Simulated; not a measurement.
# Formation energy of V_P in GaP

A P vacancy (V_P) in GaP (F4̄3m), in a supercell of 54 atoms. The total energies were computed with HSE06, at geometries from r²SCAN. Formation energies are given under P-rich conditions. Each straight piece belongs to one charge state, whose charge is the slope; dots mark the transition levels.

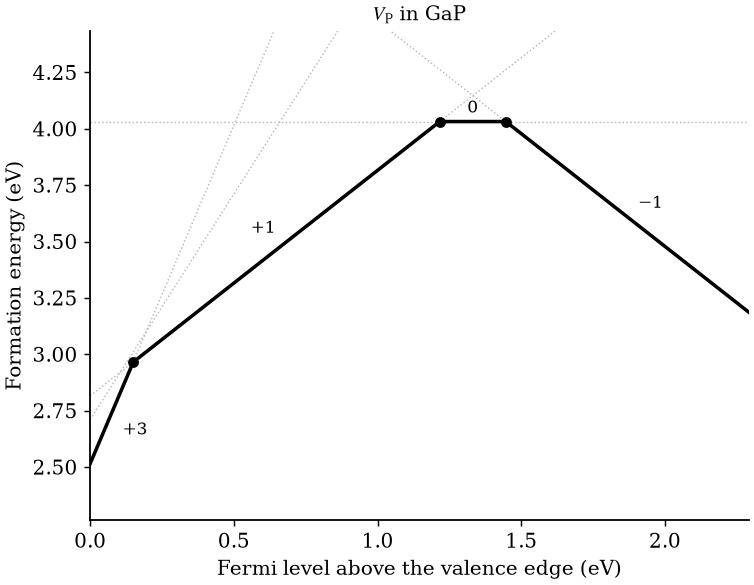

## Exercises

1. Which charge state is the lowest with the Fermi level 1.8 eV above the valence edge, and what does the defect cost there?
2. Where is the level ε(0/−1)?

## Answers

1. −1, at 3.68 eV.
2. 1.45 eV above the valence edge, which is 0.84 eV below the conduction edge.

Levels within about 0.2 eV of a band edge can't be told from shallow ones in a cell of 54 atoms. Charge states from +3 to −1 were run. Charged states carry corrections for the periodic images and the potential's zero, of up to 0.70 eV. The gap is 2.29 eV in HSE06. Each limit is set by that element alone; where another compound of these elements is stable, the true range is narrower.

Wall times in the study that this comes from, which may hold more runs than are used here, on shared hosts:

| run | level | formula | atoms | charge | k-mesh | cutoff | hardware | wall time |
| --- | --- | --- | --- | --- | --- | --- | --- | --- |
| SCF | HSE06 | Ga27P26 | 53 | -1 | 2×2×2 | 420 eV | 1 × NVIDIA GB200 (shared by up to 2 runs) with 32 threads of Arm Neoverse V2 | 24 s |
| SCF and fields at the nuclei | HSE06, spin-polarised | Ga27P26 | 53 | 0 | 2×2×2 | 420 eV | 1 × NVIDIA GB200 (shared by up to 2 runs) with 32 threads of Arm Neoverse V2 | 44 s |
| SCF | HSE06 | Ga27P26 | 53 | +1 | 2×2×2 | 420 eV | 1 × NVIDIA GB200 (shared by up to 2 runs) with 32 threads of Arm Neoverse V2 | 22 s |
| SCF and fields at the nuclei | HSE06, spin-polarised | Ga27P26 | 53 | +2 | 2×2×2 | 420 eV | 1 × NVIDIA GB200 (shared by up to 2 runs) with 32 threads of Arm Neoverse V2 | 43 s |
| SCF | HSE06 | Ga27P26 | 53 | +3 | 2×2×2 | 420 eV | 1 × NVIDIA GB200 (shared by up to 2 runs) with 32 threads of Arm Neoverse V2 | 22 s |
| SCF | HSE06 | GaP | 54 | 0 | 2×2×2 | 420 eV | 1 × NVIDIA GB200 (shared by up to 2 runs) with 32 threads of Arm Neoverse V2 | 12 s |
| SCF | HSE06 | GaP | 2 | 0 | 6×6×6 | 420 eV | 1 × NVIDIA GB200 (shared by up to 2 runs) with 32 threads of Arm Neoverse V2 | 3.1 s |
| place-levels (post-processing) | HSE06 | Ga27P26 | 53 | 0 | – | – | 32 threads of Arm Neoverse V2 | 0.3 s |

Each time is that of one step. Some steps read the files of earlier runs, which need not all be listed here.
